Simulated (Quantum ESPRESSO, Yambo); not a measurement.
# A GW chain in Yambo: LiBr (Fm-3m), part 2 of 2

Wanted: ground state, empty states, screening and self-energy for LiBr (Fm-3m).

Quantum ESPRESSO 7.5 and Yambo 5.3.0; PBE and many-body steps on it, plane waves. Known limits of the many-body steps: not at the basis limit; no spin-orbit coupling; coarse k mesh.

So far. Step 3 (Bands along the symmetry lines): The gap is 4.933 eV, −0.005 eV from the run before at this level. Step 4 (Empty states on the mesh, 4×4×4 mesh, 210 bands): On this mesh the gap is 4.938 eV.

## 5. Conversion and set-up

This step: Yambo 5.3.0; conversion and set-up on PBE, plane waves, norm-conserving pseudopotentials.

The states are converted to the many-body program's format and the q mesh is built.

Command:

```console
(cd o/x.save; p2y > p2y.log; mv SAVE ../..); yambo > setup.log
```

Log:

```text
 Yambo, version 5.3.0

 [02] CORE Variables Setup
 =========================

  [02.01] Unit cells
  ==================

  Cell kind             :  FCC
  Atoms in the cell     :  Li  Br
  number of Li atoms    :  1
  number of Br atoms    :  1

  List of atomic masses
  Mass of Li    :  6.940000
  Mass of Br    :  79.90400

  List of atomic coordinates    : [cc]
  Li1       :  0.000000  0.000000  0.000000  order 1
  Br1       :  5.197975  5.197975  5.197975  order 2

  Alat factors          :  5.197975  5.197975  5.197975 [a.u.]
  Direct lattice volume :  280.8876 [a.u.]
  Direct lattice vectors:  A[ 1 ]  A[ 2 ]  A[ 3 ]
   A[ 1 ]:  0.000000  1.000000  1.000000  [iru]
   0.000000  5.197975  5.197975  [cc]
   A[ 2 ]:  1.000000  0.000000  1.000000  [iru]
   5.197975  0.000000  5.197975  [cc]
   A[ 3 ]:  1.000000  1.000000  0.000000  [iru]
   5.197975  5.197975  0.000000  [cc]

  Recip. lattice volume :  0.883094 [a.u.]
  Recip. lattice vectors:  B[ 1 ]  B[ 2 ]  B[ 3 ]
   B[ 1 ]: -0.500000  0.500000  0.500000  [iku]
  -0.604388  0.604388  0.604388  [cc]
   B[ 2 ]:  0.500000 -0.500000  0.500000  [iku]
   0.604388 -0.604388  0.604388  [cc]
   B[ 3 ]:  0.500000  0.500000 -0.500000  [iku]
   0.604388  0.604388 -0.604388  [cc]

  [02.02] Symmetries
  ==================

  Inversion symmetry    : yes
  Spatial inversion     : yes
  Inversion index       :  25
  K-space Time-reversal : no
  Magnetic symmetries   : no
  Group table correct   : yes
  Symmetries units      :  [cc]

   [S  1]:   1.0000     -0.65936E-17 -0.65936E-17 -0.65936E-17   1.0000      0.65936E-17  0.65936E-17  0.65936E-17   1.0000
   [S  2]:  -1.0000      0.65936E-17 -0.65936E-17  0.65936E-17  -1.0000      0.65936E-17 -0.65936E-17 -0.65936E-17   1.0000
   [S  3]:  -1.0000     -0.65936E-17  0.65936E-17  0.65936E-17   1.0000     -0.65936E-17 -0.65936E-17  0.65936E-17  -1.0000
[...]
[... 36 further rows ...]
   [S 47]: -0.65936E-17   1.0000      0.65936E-17  0.65936E-17 -0.65936E-17  -1.0000       1.0000      0.65936E-17 -0.65936E-17
   [S 48]: -0.65936E-17  -1.0000     -0.65936E-17  0.65936E-17  0.65936E-17   1.0000       1.0000     -0.65936E-17  0.65936E-17

  [02.03] Reciprocal space
  ========================

  nG shells         :  280
  nG charge         :  25125
  nG WFs            :   3817
  nC WFs            :  3156
  G-vecs. in first 28 shells:  [ Number ]
     1    9   15   27   51   59   65   89  113
    137   169   181   229   259   283   307   331   339
    387   411   459   531   537   561   609   645   701
    725
  ...
  Shell energy in first 28 shells:  [ mHa ]
    0.00000      547.927      730.569      1461.14      2009.07      2191.71      2922.28      3470.20      3652.85
    4383.42      4931.34      5844.55      6392.48      6575.12      7305.69      7853.62      8036.26      8766.83
[...]
K/Q-points units:
  rlu = crystal or reduced units; cc = cartesian coordinates; iku = interal k-units

  K [1]          [rlu]:  0.000000  0.000000  0.000000
         WF components:  3143
  K [2]          [rlu]: -0.97745E-17 -0.97745E-17  0.25000
         WF components:  3134
  K [3]          [rlu]:  0.19549E-16  0.19549E-16 -0.50000
         WF components:  3142
  K [4]          [rlu]:  0.12908E-17  0.25000      0.25000
         WF components:  3122
  K [5]          [rlu]:  0.19736E-16  0.25000     -0.50000
         WF components:  3140
  [... 2 further k-points ...]
  K [8]          [rlu]:  0.250000 -0.500000 -0.250000
         WF components:  3156

  [02.05] Energies & Occupations
  ==============================

  [X] === General ===
  [X] Electronic Temperature                        :  0.000000  0.000000 [eV K]
  [X] Bosonic    Temperature                        :  0.000000  0.000000 [eV K]
  [X] Finite Temperature mode                       : no
  [X] El. density                                   :  0.48050E+24 [cm-3]
  [X] Fermi Level                                   :  3.688161 [eV]

  [X] === Gaps and Widths ===
  [X] Conduction Band Min                           :  4.938102 [eV]
  [X] Valence Band Max                              :  0.000000 [eV]
  [X] Filled Bands                                  :  10
  [X] Empty Bands                                   :   11  210
  [X] Direct Gap                                    :  4.938102 [eV]
  [X] Direct Gap localized at k                     :  1
  [X] Indirect Gap                                  :  4.938102 [eV]
  [X] Indirect Gap between kpts                     :  1  1
  [X] Last valence band width                       :  1.136711 [eV]
  [X] 1st conduction band width                     :  3.078079 [eV]

  E @ K [1]:  [eV]
   -58.863      -58.863      -58.860      -58.860      -58.860      -44.353      -13.434     -0.35777E-11
  -0.21442E-11   0.0000       4.9381       10.521       10.521       10.521       12.250       12.250
   12.25016  13.23536  13.23536  13.95210  22.26329  29.43113  29.43113  29.43113
  occ @ K [1]
[...]
E @ K [2]:  [eV]
[...]
occ @ K [2]
[...]
E @ K [3]:  [eV]
[...]
occ @ K [3]
[...]
E @ K [4]:  [eV]
[...]
occ @ K [4]
[...]
E @ K [5]:  [eV]
[...]
occ @ K [5]
[...]
[... 2 further k-points ...]
  E @ K [8]:  [eV]
[...]
occ @ K [8]
[...]
2.000000  2.000000  0.000000  0.000000  0.000000  0.000000  0.000000  0.000000
   0.000000  0.000000  0.000000  0.000000  0.000000  0.000000  0.000000  0.000000

 [03] Transferred momenta grid and indexing
 ==========================================

 IBZ Q-points                                      :   8
 BZ  Q-points                                      :   64

 K/Q-points units:
 rlu = crystal or reduced units; cc = cartesian coordinates; iku = interal k-units

 Q [1]          [rlu]:  0.000000  0.000000  0.000000
 Q [2]          [rlu]: -0.97745E-17 -0.97745E-17  0.25000
 Q [3]          [rlu]:  0.19549E-16  0.19549E-16 -0.50000
[...]
Q [7]          [rlu]: -0.25816E-17 -0.50000     -0.50000
 Q [8]          [rlu]:  0.250000 -0.500000 -0.250000

  [03.01] X indexes
  =================

   [03.01.01] Sigma indexes
   ========================

 [06] Game Over & Game summary
```

## 6. Screening and self-energy, 4×4×4 mesh, 210 bands, screening to 231.3 eV

Now the one-shot GW correction: screening in the RPA, then the self-energy of the levels asked for.

This step: G0W0 on PBE, plane waves, norm-conserving pseudopotentials.

gw1.in

```
HF_and_locXC
gw0
dyson
ppa
em1d
rim_cut
RandQpts= 1000000
RandGvec= 1 RL
EXXRLvcs= 76 Ry
VXCRLvcs= 304 Ry
Chimod= "HARTREE"
% BndsRnXp
 1 | 210 |
%
NGsBlkXp= 17 Ry
% LongDrXp
 1 | 1 | 1 |
%
% GbndRnge
 1 | 210 |
%
DysSolver= "n"
ExtendOut
PPAPntXp= 27.21138 eV
% QPkrange
 1 | 1 | 9 | 12 |
%
```

Command:

```console
OMP_NUM_THREADS=1 mpirun -n 4 yambo -F gw1.in -J gw1 -C gw1 > gw1.log
```

Log:

```text
 Yambo, version 5.3.0

 [02] CORE Variables Setup
 =========================

  [... cell, symmetries and grids as in the set-up ...]

  [02.05] Energies & Occupations
  ==============================

  [X] === General ===
  [X] Electronic Temperature                        :  0.000000  0.000000 [eV K]
  [X] Bosonic    Temperature                        :  0.000000  0.000000 [eV K]
  [X] Finite Temperature mode                       : no
  [X] El. density                                   :  0.48050E+24 [cm-3]
  [X] Fermi Level                                   :  3.688161 [eV]

  [X] === Gaps and Widths ===
  [X] Conduction Band Min                           :  4.938102 [eV]
  [X] Valence Band Max                              :  0.000000 [eV]
  [X] Filled Bands                                  :  10
  [X] Empty Bands                                   :   11  210
  [X] Direct Gap                                    :  4.938102 [eV]
  [X] Direct Gap localized at k                     :  1
  [X] Indirect Gap                                  :  4.938102 [eV]
  [X] Indirect Gap between kpts                     :  1  1
  [X] Last valence band width                       :  1.136711 [eV]
  [X] 1st conduction band width                     :  3.078079 [eV]

 [03] Transferred momenta grid and indexing
 ==========================================

 IBZ Q-points                                      :   8
 BZ  Q-points                                      :   64

 K/Q-points units:
 rlu = crystal or reduced units; cc = cartesian coordinates; iku = interal k-units

 Q [1]          [rlu]:  0.000000  0.000000  0.000000
 Q [2]          [rlu]: -0.97745E-17 -0.97745E-17  0.25000
 Q [3]          [rlu]:  0.19549E-16  0.19549E-16 -0.50000
 Q [4]          [rlu]:  0.12908E-17  0.25000      0.25000
 Q [5]          [rlu]:  0.21767E-16  0.25000      0.50000
 Q [6]          [rlu]:  0.19549E-16  0.25000     -0.25000
 Q [7]          [rlu]: -0.25816E-17 -0.50000     -0.50000
 Q [8]          [rlu]:  0.250000 -0.500000 -0.250000

 [04] Coloumb potential Random Integration (RIM)
 ===============================================

  [04.01] RIM initialization
  ==========================

  * Diagonal components only detected *

  8 x (sBL volume)        :  0.110387 [a.u.]
  sBZ random points       :  1000000
  Points outside the sBZ  :   7968281
  RL volume               :  0.883094 [a.u.]
  Integrated volume       :  0.886609 [a.u.]

  [04.02] RIM integrals
  =====================

  Gamma point sphere radius             :  0.087014 [a.u.]
  Points outside the sphere             :   800476
  [Int_sBZ(q=0) 1/q^2]*(Vol_sBZ)^(-1/3) =:  7.776341
                                 should be <:  7.795600

  Summary of Coulomb integrals for non-metallic bands |Q|[au] RIM/Bare

  Q [1] 0.100000E-4 0.997530 * Q [2] 0.261708 1.068455
  Q [4] 0.302194 1.066792 * Q [6] 0.427367 1.029758
  Q [5] 0.501132 1.022667 * Q [3] 0.523415 1.020719
  Q [7] 0.604388 1.017590 * Q [8] 0.675726 1.014588

 [05] Dipoles
 ============

  [05.01] Setup: observables and procedures
  =========================================

 [06] Dynamic Dielectric Matrix (PPA)
 ====================================

 [WR./gw1//ndb.pp]---------------------------------------------------------------
  Brillouin Zone Q/K grids (IBZ/BZ)                :    8   64    8   64
  RL vectors                                       :   3839 [WF]
  Coulomb cutoff potential                         : none
  Electronic Temperature                           :  0.000000 [K]
  Bosonic    Temperature                           :  0.000000 [K]
  PPA    diel. fun.  energies                      : Perdew, Burke & Ernzerhof(X)+Perdew, Burke & Ernzerhof(C)
  wavefunctions                                    : Perdew, Burke & Ernzerhof(X)+Perdew, Burke & Ernzerhof(C)
  Global Gauge                                     : length
  X matrix size                                    :   339
  X band range                                     :    1  210
  X e/h energy range                               : -1.000000 -1.000000 [eV]
  X Time ordering                                  : R
  X Hxc Kernel                                     : HARTREE
  X Drude frequency                                :  0.000000  0.000000
  X poles                                          :  100.0000 [o/o]
  RL vectors in the sum                            :   3839
  [r,Vnl] included                                 : yes
  Field direction                                  :  0.577350E-5  0.577350E-5  0.577350E-5
  BZ energy Double Grid                            : no
  BZ energy DbGd points                            : 0
  BZ Q point size factor                           : -1.000000
  X Optical Averaged directions                    : none

 [07] Local Exchange-Correlation + Non-Local Fock
 ================================================

 [VXC] Plane waves :  25125
 [EXS] Plane waves :   3215

 QP @ state[ 1 ] K range:  1  1
 QP @ state[ 1 ] b range:   9  12

 [xc] Functional : Perdew, Burke & Ernzerhof(X)+Perdew, Burke & Ernzerhof(C)
 [xc] LIBXC used to calculate xc functional
  PP Number of Atomic Species                      :  2
  NLCC RL compoments                               :  25125
  PP Number of Atomic Species                      :  2
  NLCC RL compoments                               :  25125

 [xc] E_xc :  -14.20358 [Ha]
      E_xc :  -28.40717 [Ry]

  Local XC kind (lXC) : Perdew, Burke & Ernzerhof(X)+Perdew, Burke & Ernzerhof(C)
  Non-Local XC kind (nlXC) : Hartree-Fock

  Corrections @ K [1] :  [eV]
 <9|nlXC|9> = -20.02596  0.16074E-16 <9|lXC|9> = -14.96863 -0.37763E-15
 <10|nlXC|10> = -20.02594 -0.16190E-16 <10|lXC|10> = -14.96863  0.18882E-15
 <11|nlXC|11> = -5.957623 -0.75241E-18 <11|lXC|11> = -9.798775 -0.56624E-15
 <12|nlXC|12> = -3.739665  0.89185E-18 <12|lXC|12> = -8.709830 -0.12333E-22

 [08] Dyson equation: Newton solver
 ==================================

  [08.01] G0W0 (W PPA)
  ====================

  [  GW  ] Bands range     :    1  210
  [GW/PPA] G damping       :  0.100000 [eV]

  QP @ state[ 1 ] K range:  1  1
  QP @ state[ 1 ] b range:   9  12

   Sc/G bands                                       :    1  210
   Sc/G damping                                     :  0.100000 ev
   Sc bands terminator                              : no
   Sx RL components                                 :   3215

   QP @ state[ 1 ] K range                          :  1  1
   QP @ state[ 1 ] b range                          :   9  12
   GF energies kind                                 : Perdew, Burke & Ernzerhof(X)+Perdew, Burke & Ernzerhof(C)
   GF WF`s kind                                     : Perdew, Burke & Ernzerhof(X)+Perdew, Burke & Ernzerhof(C)
   Xs energies kind                                 : Perdew, Burke & Ernzerhof(X)+Perdew, Burke & Ernzerhof(C)
   Xs WF`s kind                                     : Perdew, Burke & Ernzerhof(X)+Perdew, Burke & Ernzerhof(C)

 [11] Game Over & Game summary
```

Numbers from this step:

| Quantity | Value |
| --- | --- |
| G0W0 gap on the points computed | 7.905 eV |
| starting gap on the mesh | 4.938 eV |
| k of the valence top | 0, 0, 0 |
| k of the conduction bottom | 0, 0, 0 |
| least direct G0W0 gap on the computed points | 7.905 eV |
| Z at the valence top | 0.8187 |
| Z at the conduction bottom | 0.8481 |

The gap on the mesh goes from 4.94 eV to 7.90 eV, a correction of +2.97 eV.

Limits: finite bands, cutoff and mesh; no spin-orbit coupling; coarse k mesh. v1 is the top filled band, c1 the lowest empty one. Levels before and after the correction, in eV, zero at the valence-band top of each column:

```csv
,conduction bottom,valence top
Kohn-Sham,4.94,0.00
G0W0,7.90,0.00
```

|  | level | energy (eV) |
| --- | --- | --- |
| Kohn-Sham | Γ v2-v1 | 0.000 |
| Kohn-Sham | Γ c1 | 4.938 |
| Kohn-Sham | Γ c2 | 10.521 |
| G0W0 | Γ v2-v1 | 0.000 |
| G0W0 | Γ c1 | 7.905 |
| G0W0 | Γ c2 | 14.098 |

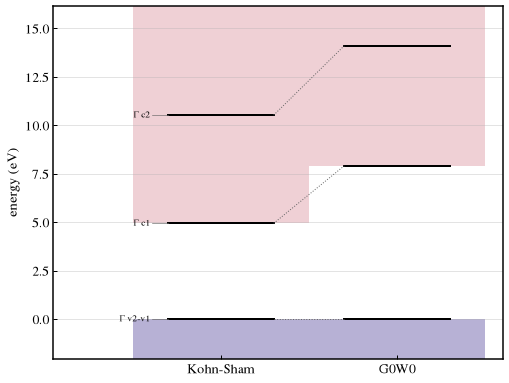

Levels before and after the correction. Shaded: valence and conduction bands.

## 7. Where the time went

Times are wall times on the hardware named with each run, good to a factor of about two.

```
                          step     time  memory (GiB)
                  ground state      5 s          0.24
bands along the symmetry lines    4.2 s          0.21
      empty states on the mesh     15 s          0.42
```

## 8. Summary of results

```json
{"PBE gap": "4.93 eV, indirect (only 5 meV under the direct gap)", "G0W0 gap on the mesh": "7.90 eV", "GW settings": "4×4×4 mesh, 210 bands, screening to 231.3 eV, Godby-Needs plasmon pole", "known limits": "not at the basis limit; no spin-orbit coupling; coarse k mesh"}
```

In words: G0W0 moves the gap on the mesh from 4.94 eV to 7.90 eV (+2.97 eV), with Z of 0.82 and 0.85 at the edges. Only 1 of the mesh's irreducible points was corrected, so a valley elsewhere could overtake. The dearest step here is «screening and self-energy». Bands and cutoff are finite, so the gap is not at the basis limit. The miss can reach some tenths of an eV and take either sign; the mesh is an error of its own. In the G0W0 run levels were corrected at 1 k point alone, so a gap called «on the mesh» is the least over those, and an edge elsewhere would be missed. The 4×4×4 mesh is coarse for this cell, which bears on the long-range parts of exchange and screening. The many-body steps are scalar-relativistic: spin-orbit coupling is not in them.

[Paths, hosts, dates, memory and timing lines, banners, echoed tables and standing remarks are left out of the program output.]

[Logs are printed without paths, hosts, clocks, repeated set-up lines and the standing remarks that a program may print on its own settings, such as how far it seeks lower states.]

[Runs of the session that timed out or met a known fault of the program may be left out.]

[Hosts, paths, dates, database ids (printed as entryN), source tags and the programs' standing remarks are cut or masked in the printed files.]
